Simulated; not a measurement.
C$_{16}$H$_{10}$O$_{4}$S$_{2}$: single-point calculation

System: C$_{16}$H$_{10}$O$_{4}$S$_{2}$.
Method: RKS PBE0-DH/6-31++G**.

The geometry comes from this level: PBE-D4/def2-SVP. Figures and captions count atoms from 1; the log counts them from 0 in places.

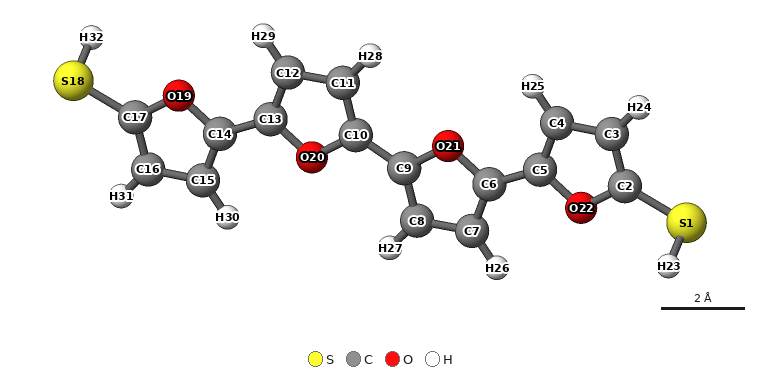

Fig. 1: The input geometry (ball-and-stick view, seen at a tilt; atoms are numbered from 1 in the order of the input).

Input
```yaml
crystal:
  periodic: [false, false, false]
  atoms:
    - {symbol: S, position_ang: [7.924990, 0.120116, -0.324908]}
    - {symbol: C, position_ang: [6.308419, 0.681579, 0.035093]}
    - {symbol: C, position_ang: [5.845440, 1.919610, 0.443601]}
    - {symbol: C, position_ang: [4.421461, 1.846554, 0.440154]}
    - {symbol: C, position_ang: [4.103739, 0.557062, 0.035452]}
    - {symbol: C, position_ang: [2.857729, -0.132116, -0.137172]}
    - {symbol: C, position_ang: [2.538502, -1.424417, -0.533085]}
    - {symbol: C, position_ang: [1.119141, -1.511876, -0.511236]}
    - {symbol: C, position_ang: [0.655958, -0.266341, -0.104341]}
    - {symbol: C, position_ang: [-0.656131, 0.267083, 0.104878]}
    - {symbol: C, position_ang: [-1.119540, 1.512501, 0.511878]}
    - {symbol: C, position_ang: [-2.538900, 1.424821, 0.533601]}
    - {symbol: C, position_ang: [-2.857898, 0.132523, 0.137494]}
    - {symbol: C, position_ang: [-4.103716, -0.556917, -0.035492]}
    - {symbol: C, position_ang: [-4.420916, -1.846439, -0.440515]}
    - {symbol: C, position_ang: [-5.844866, -1.920018, -0.444105]}
    - {symbol: C, position_ang: [-6.308339, -0.682241, -0.035403]}
    - {symbol: S, position_ang: [-7.925202, -0.121370, 0.324158]}
    - {symbol: O, position_ang: [-5.244762, 0.150091, 0.226634]}
    - {symbol: O, position_ang: [-1.713578, -0.573445, -0.124531]}
    - {symbol: O, position_ang: [1.713539, 0.574073, 0.124863]}
    - {symbol: O, position_ang: [5.244518, -0.150413, -0.226641]}
    - {symbol: H, position_ang: [7.987448, -0.862081, 0.626334]}
    - {symbol: H, position_ang: [6.473405, 2.772317, 0.721883]}
    - {symbol: H, position_ang: [3.704945, 2.628008, 0.712085]}
    - {symbol: H, position_ang: [3.257164, -2.204117, -0.804495]}
    - {symbol: H, position_ang: [0.494353, -2.374958, -0.761345]}
    - {symbol: H, position_ang: [-0.494914, 2.375645, 0.762191]}
    - {symbol: H, position_ang: [-3.257684, 2.204387, 0.805061]}
    - {symbol: H, position_ang: [-3.704077, -2.627576, -0.712498]}
    - {symbol: H, position_ang: [-6.472486, -2.772920, -0.722547]}
    - {symbol: H, position_ang: [-7.987731, 0.860874, -0.627050]}
basis:
  gaussian: {orbitals: "6-31++G**", fitting: {mean_field: def2-universal-jkfit}}
hamiltonian: {xc: {name: PBE0-DH}}
scf: {lower_state_search: light}
output: {forces: true}
```

Hardware: 2 CPU threads, shared host.

Launched with:
```bash
dft run in.yaml --threads 2 --pin off --events-out ev --progress --plain --max-ram 31744MiB --backend cuda --devices 0, --max-vram 18GiB
```

Log
```
Functional definition: PBE0-DH
  name "PBE0-DH"
  cite "Brémond & Adamo, J. Chem. Phys. 135, 024106 (2011) doi:10.1063/1.3604569"
  cite "Perdew, Burke & Ernzerhof, Phys. Rev. Lett. 77, 3865 (1996) doi:10.1103/PhysRevLett.77.3865"
  parameter a = 1/2
  parameter c = 1/8
  exchange = (1 - a)*pbe_x + a*exact_x
  correlation = (1 - c)*pbe_c + c*(mp2_os + mp2_ss)
1944 factors; integrals over basis functions are off by at most 3.2e-1 eV
mean field evaluation 1: about -46542.4844 eV, gradient 8.0e1 eV
mean field evaluation 2: about -46542.4882 eV, gradient 8.0e1 eV
mean field evaluation 4: about -46558.5640 eV, gradient 1.1e1 eV
mean field evaluation 8: about -46558.8820 eV, gradient 1.1e-1 eV
mean field evaluation 16: about -46558.8828 eV, gradient 4.3e-4 eV
mean field -46558.88279247 eV, -1711.0073838792 hartree, gradient 2.2e-6 eV, S^2 0.000000; 0 other end points of the search recorded, 1 dependent functions left out
30 core orbitals not correlated: weight in the atoms' cores, before any rotation towards them, 1.000 or more for the frozen orbitals, at most 0.000 for the correlated occupied ones
reference -46558.88287906 eV, -1711.0073870613 hartree; 55, 55 occupied and 400, 400 virtual orbitals, 1944 factors
second order -105.72451161 eV of doubles, -0.00000000 eV of singles
the calculation of the forces begins
Total energy: -46572.09844302 eV, -1711.4930500787 hartree
Atom 0 at     7.924990     0.120116    -0.324908 Å, force    -0.319497    -0.424746     0.534048 eV/Å
Atom 1 at     6.308419     0.681579     0.035093 Å, force    -0.595283     0.551745     0.163475 eV/Å
Atom 2 at     5.845440     1.919610     0.443601 Å, force     0.342634    -0.537415    -0.168104 eV/Å
Atom 3 at     4.421461     1.846554     0.440154 Å, force    -0.271454    -0.563178    -0.152239 eV/Å
Atom 4 at     4.103739     0.557062     0.035452 Å, force     0.566402     0.676394     0.190363 eV/Å
Atom 5 at     2.857729    -0.132116    -0.137172 Å, force    -0.560190    -0.689610    -0.195791 eV/Å
Atom 6 at     2.538502    -1.424417    -0.533085 Å, force     0.276952     0.559060     0.167614 eV/Å
Atom 7 at     1.119141    -1.511876    -0.511236 Å, force    -0.333435     0.523906     0.172814 eV/Å
Atom 8 at     0.655958    -0.266341    -0.104341 Å, force     0.642586    -0.612336    -0.209631 eV/Å
Atom 9 at    -0.656131     0.267083     0.104878 Å, force    -0.642718     0.612205     0.209471 eV/Å
Atom 10 at    -1.119540     1.512501     0.511878 Å, force     0.333687    -0.523935    -0.172590 eV/Å
Atom 11 at    -2.538900     1.424821     0.533601 Å, force    -0.276701    -0.559113    -0.167765 eV/Å
Atom 12 at    -2.857898     0.132523     0.137494 Å, force     0.559960     0.689706     0.195677 eV/Å
Atom 13 at    -4.103716    -0.556917    -0.035492 Å, force    -0.565778    -0.676817    -0.190346 eV/Å
Atom 14 at    -4.420916    -1.846439    -0.440515 Å, force     0.271027     0.563289     0.152829 eV/Å
Atom 15 at    -5.844866    -1.920018    -0.444105 Å, force    -0.342542     0.537204     0.168277 eV/Å
Atom 16 at    -6.308339    -0.682241    -0.035403 Å, force     0.595691    -0.551311    -0.163905 eV/Å
Atom 17 at    -7.925202    -0.121370     0.324158 Å, force     0.319364     0.425300    -0.533690 eV/Å
Atom 18 at    -5.244762     0.150091     0.226634 Å, force     0.051329    -0.725649    -0.233911 eV/Å
Atom 19 at    -1.713578    -0.573445    -0.124531 Å, force    -0.031264     0.706920     0.224700 eV/Å
Atom 20 at     1.713539     0.574073     0.124863 Å, force     0.031138    -0.706984    -0.224557 eV/Å
Atom 21 at     5.244518    -0.150413    -0.226641 Å, force    -0.051499     0.725726     0.233536 eV/Å
Atom 22 at     7.987448    -0.862081     0.626334 Å, force    -0.041920     0.523908    -0.468119 eV/Å
Atom 23 at     6.473405     2.772317     0.721883 Å, force    -0.372553    -0.533231    -0.176534 eV/Å
Atom 24 at     3.704945     2.628008     0.712085 Å, force     0.430111    -0.480888    -0.167335 eV/Å
Atom 25 at     3.257164    -2.204117    -0.804495 Å, force    -0.427792     0.479901     0.163408 eV/Å
Atom 26 at     0.494353    -2.374958    -0.761345 Å, force     0.371133     0.527851     0.152363 eV/Å
Atom 27 at    -0.494914     2.375645     0.762191 Å, force    -0.371069    -0.527946    -0.152551 eV/Å
Atom 28 at    -3.257684     2.204387     0.805061 Å, force     0.427762    -0.479760    -0.163465 eV/Å
Atom 29 at    -3.704077    -2.627576    -0.712498 Å, force    -0.430301     0.480664     0.167331 eV/Å
Atom 30 at    -6.472486    -2.772920    -0.722547 Å, force     0.372206     0.533306     0.176342 eV/Å
Atom 31 at    -7.987731     0.860874    -0.627050 Å, force     0.042015    -0.524164     0.468283 eV/Å
Dipole moment:     0.000052     0.000032    -0.000002 e Å
```

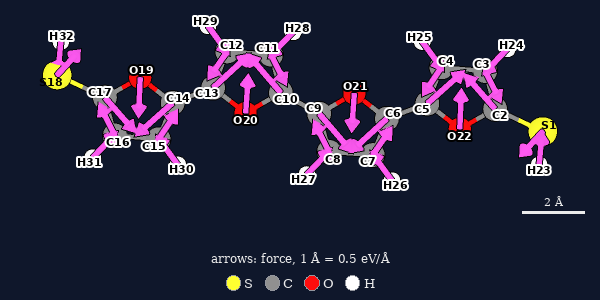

Fig. 2: Forces on the atoms as pink arrows (ball-and-stick view, seen at a tilt; atoms are numbered from 1 in the order of the input). The largest act on C6, C9, C10, C13 (0.91 eV/Å); C5, C14 (0.90 eV/Å); C2, C17 (0.83 eV/Å); O19, O22 (0.76 eV/Å), among others. The geometry is not a stationary point of this energy.

Summary

| quantity | value |
| --- | --- |
| outcome | converged |
| total energy | −46572.0984 eV |
| mean-field energy | −46558.8829 eV |
| SCF solution under orbital rotations | stable |
| largest force (length of the vector) | 0.912 eV/Å |
| dipole moment | 0.00 D |
| wall time | 9.5 s (CPU time 13 s) |
| peak memory | 3.3 GiB |

Hardware used: one NVIDIA H100 GPU, with 2 threads of AMD EPYC 7R13. The machine and GPU were shared with other jobs. The program was a development build.
